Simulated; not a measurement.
**K_i (8-fold void) in KF (Fm-3m), charge 0**

How does the lattice of KF (Fm-3m) respond to K_i (8-fold void) at charge 0, and which states lie at the filling edge? The model is a cell of 54 host atoms with 1 K put in.

Calculated with an electronic-structure code; plane-wave PAW DFT, PBEsol; relaxation and single points of a defect supercell.

## 1. Starting point

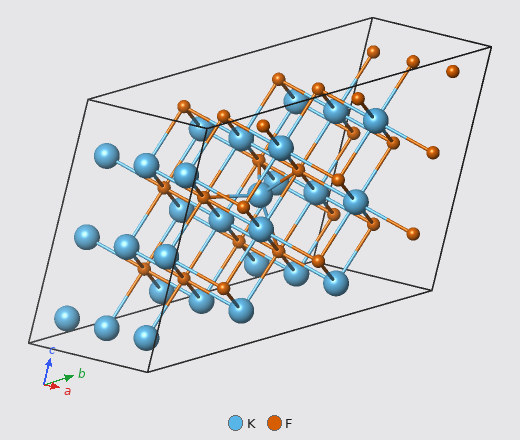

Start, viewed slightly off an axis; potassium blue, fluorine orange. Bonds to atoms that aren't drawn are left out.

The cell holds 55 atoms: 28 K and 27 F. Cell: a = 11.262 Å, b = 11.262 Å, c = 11.262 Å, α = 60.0°, β = 60.0°, γ = 60.0°. It derives from KF (space group Fm-3m). Nearest the centre at fractional (0.750, 0.750, 0.083): K55 at 0.00 Å, F54 at 2.30 Å, K49 at 2.30 Å, F32 at 2.30 Å, F44 at 2.30 Å, K13 at 2.30 Å, K37 at 2.30 Å, K51 at 2.30 Å.

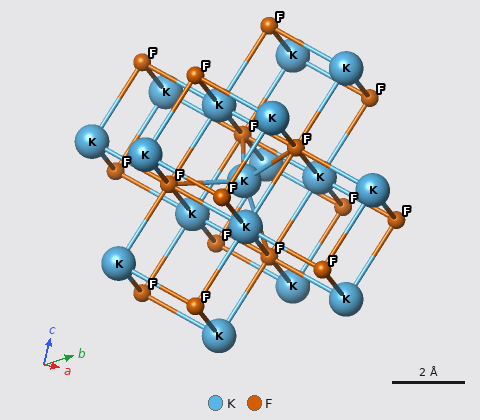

The atoms within 5 Å of the centre.

As a file:

```xyz
55
Lattice="0.0000 7.9632 7.9632 7.9632 0.0000 7.9632 7.9632 7.9632 0.0000" Properties=species:S:1:pos:R:3 pbc="T T T"
K     0.0000    0.0000    0.0000
F     2.6544    2.6544    2.6544
K     2.6544    2.6544    0.0000
F     5.3088    5.3088    2.6544
K     5.3088    5.3088    0.0000
F     7.9632    7.9632    2.6544
K     2.6544    0.0000    2.6544
F     5.3088    2.6544    5.3088
K     5.3088    2.6544    2.6544
F     7.9632    5.3088    5.3088
K     7.9632    5.3088    2.6544
F    10.6177    7.9632    5.3088
K     5.3088    0.0000    5.3088
F     7.9632    2.6544    7.9632
K     7.9632    2.6544    5.3088
F    10.6177    5.3088    7.9632
K    10.6177    5.3088    5.3088
F    13.2721    7.9632    7.9632
K     0.0000    2.6544    2.6544
F     2.6544    5.3088    5.3088
K     2.6544    5.3088    2.6544
F     5.3088    7.9632    5.3088
K     5.3088    7.9632    2.6544
F     7.9632   10.6177    5.3088
K     2.6544    2.6544    5.3088
F     5.3088    5.3088    7.9632
K     5.3088    5.3088    5.3088
F     7.9632    7.9632    7.9632
K     7.9632    7.9632    5.3088
F    10.6177   10.6177    7.9632
K     5.3088    2.6544    7.9632
F     7.9632    5.3088   10.6177
K     7.9632    5.3088    7.9632
F    10.6177    7.9632   10.6177
K    10.6177    7.9632    7.9632
F    13.2721   10.6177   10.6177
K     0.0000    5.3088    5.3088
F     2.6544    7.9632    7.9632
K     2.6544    7.9632    5.3088
F     5.3088   10.6177    7.9632
K     5.3088   10.6177    5.3088
F     7.9632   13.2721    7.9632
K     2.6544    5.3088    7.9632
F     5.3088    7.9632   10.6177
K     5.3088    7.9632    7.9632
F     7.9632   10.6177   10.6177
K     7.9632   10.6177    7.9632
F    10.6177   13.2721   10.6177
K     5.3088    5.3088   10.6177
F     7.9632    7.9632   13.2721
K     7.9632    7.9632   10.6177
F    10.6177   10.6177   13.2721
K    10.6177   10.6177   10.6177
F    13.2721   13.2721   13.2721
K     6.6360    6.6360   11.9449
```

The host's dielectric constants go in as inputs: 2.02 for the electrons alone, 6.21 with the ions, from a response run on this crystal (DFPT, PBEsol) at that run's own cell.

The cell's shortest repeat is 11.3 Å.

The run is spin-polarised, with the moment locked to 1 μB.

## 2. Geometry, PBEsol

Each atom starts 0.05 Å or so off its site in a random direction: a symmetric start keeps its symmetry, and would miss off-centre moves and Jahn–Teller distortions. Forces are taken at one point at (¼, ¼, ¼). The electron count is odd, so at least one spin is unpaired; this run locks the moment at 1 μB.

The input, q0_M1.relax/input.yaml:

```yaml
crystal:
  lattice:
    - [0.0, 2.6544134, 2.6544134]
    - [2.6544134, 0.0, 2.6544134]
    - [2.6544134, 2.6544134, 0.0]
  atoms:
    - { symbol: K, position: [0.0, 0.0, 0.0] }
    - { symbol: F, position: [0.5, 0.5, 0.5] }
  supercell: [3, 3, 3]
  defects: [{ interstitial: { symbol: K, position: [0.75, 0.75, 0.083333] } }]
basis:
  ecutwfc: 420
  xc_grid: 2
hamiltonian:
  xc: pbesol
  pseudopotentials: { kind: paw, paw: { folder: soft_1 }, xc_functional: pbe }
kpoints:
  mp_grid: { grid: [1, 1, 1], shift: [0.25, 0.25, 0.25] }
magnetization:
  spin_polarized: true
  initial_magnetization: 1
  spin_locking: { lock_magnetization: hard }
scf:
  occupations: { method: fixed }
  max_iter: 60
output:
  forces: true
  charged_corrections: { epsilon: 2.02, static_epsilon: 6.21 }
relax:
  f_tol: 0.02
  max_steps: 80
  random_displacement: { amplitude: 0.05, seed: 7739 }
checkpoint:
  write: "../q0_M1.relax.run"
  compress: false
  write_wavefunctions: true
  write_every: 100000
```

Started as:

```
> dft run input.yaml --threads 4 --pin off --max-ram 7536MiB --backend cpu --events-out ev --progress --plain --runs-dir out
```

Numbers of over 12 decimals in the logs are rounded to 6 here.

The log of the run:

```text
[... repeated set-up lines and file paths are left out, and long positions are rounded to six places ...]
Engine: dft, aarch64-unknown-linux-gnu
Pseudopotentials: kind: paw
Pseudopotential: K, paw, valence charge 9, recommended cutoff 420 eV (normal), soft_1/K.paw
Pseudopotential: F, paw, valence charge 7, recommended cutoff 420 eV (normal), soft_1/F.paw
Functional definition: PBEsol
  exchange = pbesol_x
  correlation = pbesol_c
Crystal: 55 atoms, lattice volume = 1009.949 Å³
Basis set: ecut = 420 eV, 19795 PW (Γ), exchange–correlation on 160×160×160 points (8 copies of the dense FFT grid, shifted against one another)
Bands: 276, of which v1, the nominal top of the filled ones, is band 221 counted from 1 (220 counted from 0)
Symmetry: 1 space group operations
k-points: 1
Non-local potential: K, projectors of the file, l = 0: 3, l = 1: 2, l = 2: 2
Non-local potential: F, projectors of the file, l = 0: 2, l = 1: 2, l = 2: 1
PAW form: soft (Blöchl's): semilocal exchange-correlation on the pseudo side does not see the compensation charge
PAW frozen core: K, regenerated for the run's functional, and the local potential with it (the file was generated under x = pbe(κ = 0.804, μ = 0.219515), c = pbe(β = 0.066725))
PAW frozen core: F, regenerated for the run's functional, and the local potential with it (the file was generated under x = pbe(κ = 0.804, μ = 0.219515), c = pbe(β = 0.066725))
PAW one-centre angular grid: K, 110 points (default); XC on 64 Gauss nodes
PAW one-centre angular grid: F, 110 points (default); XC on 64 Gauss nodes
Initial density: superposition of atomic densities (chi_scale 0.1, normalization cell, long waves kept (reshape's long-wave potential 0.35 eV rms))
Starting moments: Σ|m| = 1 μB on 55 of 55 sites
Initial wavefunctions: pseudopotential atomic-orbital guess
Functional: x = pbesol(κ = 0.804, μ = 0.123457), c = pbesol(β = 0.046)
SCF iter   1: F=—  HF=-64231.644647 eV  |F-HF|=—  |Δ(HF+E_count)|=         —  Δρ=1.20e-1 (↑1.18e-1 ↓1.20e-1)  dr2=6.04e2  dr2_m=1.57e-1  M=1.000 μB ∫|m|=1.054 μB  β_m=0.30  ethr=3.10e-3  ⟨swp⟩=8.0  Hψ=2012  notcnv=0  defer=102
preconditioner: auto → Resta (q_TF=auto, 2.376 Å⁻¹)  ε∞=3.4  [insulator: Δε(μ)=0.014 eV  Ē_g=14.771 eV  n_scr=258 (ndim 8)  ℏωp=22.7 eV  f_vac=0.000  ε∞_Penn≈3.4]
spin=Collinear: Resta preconditioning applied to the charge; magnetization (m = ρ↑ − ρ↓) channel mixes plain (no charge-response kernel on spin).
SCF iter   2: F=—  HF=-64130.821838 eV  |F-HF|=—  |Δ(HF+E_count)|=    1.01e2  Δρ=2.14e-2 (↑2.04e-2 ↓2.14e-2)  dr2=2.16e1  dr2_m=2.18e-2  M=1.000 μB ∫|m|=1.004 μB  β_m=0.31  ethr=3.10e-3  ⟨swp⟩=6.0  Hψ=1236  notcnv=0  defer=106
SCF iter   3: F=—  HF=-64126.659816 eV  |F-HF|=—  |Δ(HF+E_count)|=    4.16e0  Δρ=1.36e-2 (↑1.28e-2 ↓1.36e-2)  dr2=8.89e0  dr2_m=1.19e-2  M=1.000 μB ∫|m|=1.006 μB  β_m=0.56  ethr=3.10e-3  ⟨swp⟩=2.0  Hψ=972  notcnv=0  defer=106
SCF iter   4: F=—  HF=-64124.630397 eV  |F-HF|=—  |Δ(HF+E_count)|=    2.03e0  Δρ=5.16e-3 (↑4.95e-3 ↓5.16e-3)  dr2=8.26e-1  dr2_m=1.08e-3  M=1.000 μB ∫|m|=1.022 μB  β_m=0.55  ethr=2.02e-3  ⟨swp⟩=2.0  Hψ=1039  notcnv=0  defer=104
SCF iter   5: F=—  HF=-64124.657374 eV  |F-HF|=—  |Δ(HF+E_count)|=   2.70e-2  Δρ=2.13e-3 (↑2.08e-3 ↓2.13e-3)  dr2=1.27e-1  dr2_m=2.19e-4  M=1.000 μB ∫|m|=1.032 μB  β_m=0.72  ethr=1.87e-4  ⟨swp⟩=4.0  Hψ=801  notcnv=0  defer=107
SCF iter   6: F=—  HF=-64124.754897 eV  |F-HF|=—  |Δ(HF+E_count)|=   9.75e-2  Δρ=5.59e-4 (↑5.37e-4 ↓5.59e-4)  dr2=1.19e-2  dr2_m=1.09e-5  M=1.000 μB ∫|m|=1.043 μB  β_m=0.75  ethr=2.89e-5  ⟨swp⟩=4.5  Hψ=956  notcnv=0  defer=107
SCF iter   7: F=—  HF=-64124.763829 eV  |F-HF|=—  |Δ(HF+E_count)|=   8.93e-3  Δρ=3.10e-4 (↑3.09e-4 ↓3.10e-4)  dr2=3.08e-3  dr2_m=1.90e-6  M=1.000 μB ∫|m|=1.042 μB  β_m=0.72  ethr=2.70e-6  ⟨swp⟩=2.0  Hψ=818  notcnv=0  defer=107
SCF iter   8: F=—  HF=-64124.766932 eV  |F-HF|=—  |Δ(HF+E_count)|=   3.10e-3  Δρ=9.27e-5 (↑9.27e-5 ↓8.96e-5)  dr2=3.25e-4  dr2_m=4.21e-7  M=1.000 μB ∫|m|=1.042 μB  β_m=0.70  ethr=6.99e-7  ⟨swp⟩=2.0  Hψ=917  notcnv=0  defer=107
SCF iter   9: F=—  HF=-64124.767120 eV  |F-HF|=—  |Δ(HF+E_count)|=   1.88e-4  Δρ=2.91e-5 (↑2.91e-5 ↓2.80e-5)  dr2=4.13e-5  dr2_m=1.16e-7  M=1.000 μB ∫|m|=1.042 μB  β_m=0.85  ethr=7.38e-8  ⟨swp⟩=2.5  Hψ=893  notcnv=0  defer=107
SCF iter  10: F=-64124.767159 eV  HF=-64124.767159 eV  |F-HF|=2.40e-7  |Δ(HF+E_count)|=   3.91e-5  Δρ=6.84e-6 (↑6.84e-6 ↓6.63e-6)  dr2=2.06e-6  dr2_m=5.53e-9  M=1.000 μB ∫|m|=1.042 μB  ethr=2.27e-9  ⟨swp⟩=4.0  Hψ=1444  notcnv=0
SCF 1 converged in 10 iterations: F = -64124.767159 eV  dr2 = 2.06e-6
  greatest PAW one-centre occupation: 0.989 electrons in one spin orbital (limit 2), on the K atom at site 54 (counted from 0), in its partial waves of l = 0
relax step   1: F+E_penalty+E_count = -64124.76715938 eV  Δ(F+E_penalty+E_count) = +0.000e0 eV  max|allowed force component| = 3.406e0 eV/Å  Δτ_max = 0.0000 Å  (10 SCF iters, dr2 threshold 1.00e-5 eV, accepted)
[... the SCF cycles and remarks between the steps are left out from here to the last step ...]
relax step   2: F+E_penalty+E_count = -64127.30507060 eV  Δ(F+E_penalty+E_count) = -2.538e0 eV  max|allowed force component| = 1.495e0 eV/Å  Δτ_max = 0.1976 Å  (6 SCF iters, dr2 threshold 1.00e-4 eV, accepted)
relax step   3: F+E_penalty+E_count = -64128.42822814 eV  Δ(F+E_penalty+E_count) = -1.123e0 eV  max|allowed force component| = 4.680e-1 eV/Å  Δτ_max = 0.2000 Å  (6 SCF iters, dr2 threshold 1.00e-4 eV, accepted)
relax step   4: F+E_penalty+E_count = -64128.62362612 eV  Δ(F+E_penalty+E_count) = -1.954e-1 eV  max|allowed force component| = 2.367e-2 eV/Å  Δτ_max = 0.1541 Å  (6 SCF iters, dr2 threshold 2.15e-5 eV, accepted)
relax step   5: F+E_penalty+E_count = -64128.62362931 eV  Δ(F+E_penalty+E_count) = -3.186e-6 eV  max|allowed force component| = 2.353e-2 eV/Å  Δτ_max = 0.0000 Å  (4 SCF iters, accepted)
SCF iter   1: F=—  HF=-64128.624673 eV  |F-HF|=—  |Δ(HF+E_count)|=         —  Δρ=3.66e-4 (↑3.66e-4 ↓3.48e-4)  dr2=4.37e-3  dr2_m=4.05e-6  M=1.000 μB ∫|m|=1.041 μB  β_m=0.30  ethr=1.02e-5  ⟨swp⟩=5.5  Hψ=1202  notcnv=0  defer=107
SCF iter   2: F=—  HF=-64128.623659 eV  |F-HF|=—  |Δ(HF+E_count)|=   1.01e-3  Δρ=2.34e-4 (↑2.34e-4 ↓2.23e-4)  dr2=1.78e-3  dr2_m=1.69e-6  M=1.000 μB ∫|m|=1.041 μB  β_m=0.55  ethr=9.91e-7  ⟨swp⟩=2.0  Hψ=798  notcnv=0  defer=106
SCF iter   3: F=—  HF=-64128.622973 eV  |F-HF|=—  |Δ(HF+E_count)|=   6.85e-4  Δρ=3.66e-5 (↑3.66e-5 ↓3.65e-5)  dr2=2.66e-5  dr2_m=3.33e-8  M=1.000 μB ∫|m|=1.041 μB  β_m=0.64  ethr=4.04e-7  ⟨swp⟩=2.0  Hψ=843  notcnv=0  defer=105
SCF iter   4: F=—  HF=-64128.624476 eV  |F-HF|=—  |Δ(HF+E_count)|=   1.50e-3  Δρ=1.69e-5 (↑1.69e-5 ↓1.66e-5)  dr2=6.57e-6  dr2_m=6.03e-9  M=1.000 μB ∫|m|=1.041 μB  β_m=0.60  ethr=6.03e-9  ⟨swp⟩=2.0  Hψ=895  notcnv=0  defer=99
SCF iter   5: F=—  HF=-64128.624475 eV  |F-HF|=—  |Δ(HF+E_count)|=   1.08e-6  Δρ=3.28e-6 (↑3.27e-6 ↓3.28e-6)  dr2=5.21e-7  dr2_m=1.28e-9  M=1.000 μB ∫|m|=1.041 μB  β_m=0.80  ethr=1.49e-9  ⟨swp⟩=2.0  Hψ=839  notcnv=0  defer=99
SCF iter   6: F=-64128.624475 eV  HF=-64128.624475 eV  |F-HF|=1.10e-8  |Δ(HF+E_count)|=   7.43e-8  Δρ=1.25e-6 (↑1.20e-6 ↓1.25e-6)  dr2=4.65e-8  dr2_m=5.19e-11  M=1.000 μB ∫|m|=1.041 μB  ethr=2.27e-11  ⟨swp⟩=3.5  Hψ=1443  notcnv=0
SCF 6 converged in 6 iterations: F = -64128.624475 eV  dr2 = 4.65e-8
relax step   6: F+E_penalty+E_count = -64128.62447498 eV  Δ(F+E_penalty+E_count) = -8.457e-4 eV  max|allowed force component| = 4.901e-3 eV/Å  Δτ_max = 0.0127 Å  (6 SCF iters, accepted)
NSCF: frozen V_eff on 1 k-points
the band table was solved once a step of the walk had ended and its energy, with any forces and stress, was formed, with the checks that follow a solve (2413 applications of the Hamiltonian). They found nothing against the state; [...]
SCF converged after 6 iterations
Stability checked in part: among states of this total moment the steps that led to this state did not find it unstable. No probe was made; neither looks for a lower state of another moment (fixed_total_moment; see scf.lower_state_search)
Magnetization: 1.0000 μB (221.0000 up, 220.0000 down)
Absolute magnetization: 1.0460 μB (∫|ρ↑−ρ↓|, with the PAW one-centre terms)
Spin contamination: 0.0004 ħ² per cell (⟨S²⟩ above its minimum at these occupations)
Per-site moments (μB) at R_I (Å): [(0.00352746, 1.079521), (0.00189925, 1.080443), (0.00326535, 1.098958), [... 52 left out ...]
Free energy (F): -64128.624475 eV
Harris-Foulkes:  -64128.624475 eV  (|F-HF|=1.10e-8)
Internal energy: -64128.624475 eV  (E = F + TS)
E sigma→0 (E₀):  -64128.624475 eV
Fermi energy:    7.933222 (↑ 7.933222, ↓ 1.727176) eV
--- Per-component energies (eV) ---
  E_band       = -3324.331001
  E_kinetic    = 12503.291771
  E_local      = -30128.522700  (includes V_loc(G=0)·N_el)
  E_nonlocal   = 2740.979623
  E_hartree    = 10818.866215
  E_xc         = -5829.097367
  E_vxc        = -7287.992317  (∫ρ·V_xc dr)
  E_paw        = -26679.705554  (= ΣΔE_a)
  E_vpaw       = -2789.842192  (= ΣTr[D̂ρ^β])
  E_aug_tail   = 0.018683  (compensation charges beyond the density's cutoff)
  E_ewald      = -27558.621887
  E_core_change = 4.166740  (= ΣΔE_core)
  E_smearing   = -0.000000  (= −TS)
  E_closure    = 0.000000  (closes the sum)
  Σ components = -64128.624475   (vs F -64128.624475, Δ=0.00e0)
--- Forces (eV/Å), atoms counted from 1 ---
  atom   1  K      0.00064666     0.00033141     0.00042088
  atom   2  F      0.00004695     0.00048600     0.00077545
  [... 10 atoms left out ...]
  atom  13  K     -0.00213180     0.00172600     0.00128569
  [... 18 atoms left out ...]
  atom  32  F     -0.00408955     0.00482524     0.00473958
  [... 4 atoms left out ...]
  atom  37  K      0.00092482    -0.00216999     0.00090570
  [... 6 atoms left out ...]
  atom  44  F      0.00414494    -0.00317183     0.00403549
  [... 3 atoms left out ...]
  atom  48  F      0.00108462    -0.00005569    -0.00007303
  atom  49  K      0.00183975     0.00167630     0.00096993
  atom  50  F     -0.00179658    -0.00093228    -0.00107852
  atom  51  K      0.00068610     0.00053747    -0.00177766
  [... 2 atoms left out ...]
  atom  54  F      0.00357120     0.00351231    -0.00268076
  atom  55  K     -0.00213667    -0.00375130    -0.00490113
  max |Σ_I F_I| component: 2.02e-5 eV/Å
--- Band table (eV) ---
  k-point 0 ↑: bands = ["-25.0429", "-24.6956", "-24.6952", "-24.6914", [... 268 left out ...] "12.2781", "12.4575", "12.4576", "12.5178"]
  k-point 0 ↓: bands = ["-25.0351", "-24.6876", "-24.6872", "-24.6838", [... 268 left out ...] "12.3342", "12.5053", "12.5054", "12.5732"]
--- Relaxed structure (6 steps of the walk, 6 accepted, 0 SCFs on fresh bases) ---
  F+E_penalty+E_count = -64128.62447498 eV   max|allowed force component| = 4.901e-3 eV/Å
  atoms:
    - { symbol: K, position: [0.002242, 0.001630, -0.000662] }
    - { symbol: F, position: [0.167347, 0.166798, 0.166015] }
    [... 10 atoms left out ...]
    - { symbol: K, position: [0.054346, 0.647993, -0.018183] }
    [... 18 atoms left out ...]
    - { symbol: F, position: [0.492110, 0.835278, 0.169107] }
    [... 4 atoms left out ...]
    - { symbol: K, position: [0.648578, 0.053831, -0.018086] }
    [... 6 atoms left out ...]
    - { symbol: F, position: [0.835839, 0.491605, 0.169004] }
    [... 3 atoms left out ...]
    - { symbol: F, position: [0.835821, 0.495578, 0.829447] }
    - { symbol: K, position: [0.649091, 0.648444, -0.017771] }
    - { symbol: F, position: [0.836193, 0.835798, 0.169632] }
    - { symbol: K, position: [0.648580, 0.648010, 0.387737] }
    [... 2 atoms left out ...]
    - { symbol: F, position: [0.835822, 0.835106, 0.825520] }
    - { symbol: K, position: [0.750334, 0.749808, 0.083709] }
```

Elapsed: 2.4 min, on 4 threads of Arm Neoverse V1, shared host; peak memory 3.1 GiB; 9.3 min of CPU time.

Relaxation path:

| step | energy less that of the first step (eV) | largest force component (eV/Å) |
| --- | --- | --- |
| 1 | 0.0000 | 3.4056 |
| 2 | -2.5379 | 1.4948 |
| 3 | -3.6611 | 0.4680 |
| 4 | -3.8565 | 0.0237 |
| 5 | -3.8565 | 0.0235 |
| 6 | -3.8573 | 0.0049 |

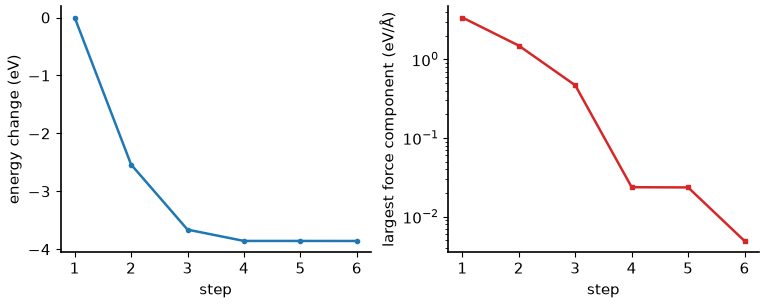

Energy and largest force along the relaxation.

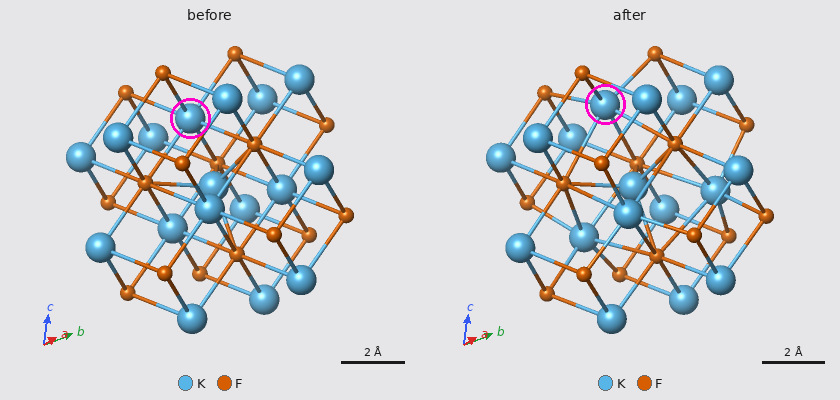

Before and after: the atoms that start within 5 Å of the centre. K51, which moves most, is ringed if it is among them.

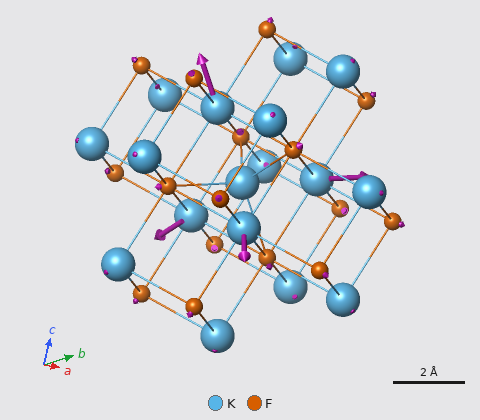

Displacements in the relaxation from the typed sites near the centre, exaggerated, the mean shift taken out; the longest in the cell stands for 0.50 Å.

The atoms that moved most (Å, from the sites as typed, ahead of the random displacement, the mean shift of all atoms taken out):

| atom | dx | dy | dz | length |
| --- | --- | --- | --- | --- |
| K51 | 0.288 | 0.288 | -0.289 | 0.500 |
| K37 | 0.288 | -0.289 | 0.288 | 0.500 |
| K13 | -0.290 | 0.287 | 0.287 | 0.499 |
| K49 | -0.283 | -0.283 | -0.282 | 0.489 |
| F50 | 0.047 | 0.045 | 0.046 | 0.080 |
| F32 | 0.039 | -0.044 | -0.044 | 0.074 |
| F44 | -0.045 | 0.038 | -0.044 | 0.073 |
| F54 | -0.044 | -0.043 | 0.037 | 0.072 |

The largest force component ends at 0.0049 eV/Å, within the tolerance of 0.02 eV/Å. The energy fell by 3.86 eV, counted from the randomly displaced start.

Neighbours of K55 at the end:

| atom | distance (Å) |
| --- | --- |
| F50 | 2.370 |
| F54 | 2.374 |
| F44 | 2.374 |
| F32 | 2.374 |
| K13 | 2.795 |
| K37 | 2.796 |
| K51 | 2.796 |
| K49 | 2.796 |

(Part 1 of 2 ends here.)

[Logs are printed without paths, hosts, clocks, repeated set-up lines and the standing remarks that a program may print on its own settings, such as how far it seeks lower states.]

[Hosts, paths, dates, database ids (printed as entryN), source tags and the programs' standing remarks are cut or masked in the printed files.]

[A defect's name tells the site on which it was built; relaxed atoms can leave that site.]

[For some hosts the program warned that the k-mesh of the response run may be too coarse for force constants and the static dielectric constant; such warnings are not shown here.]
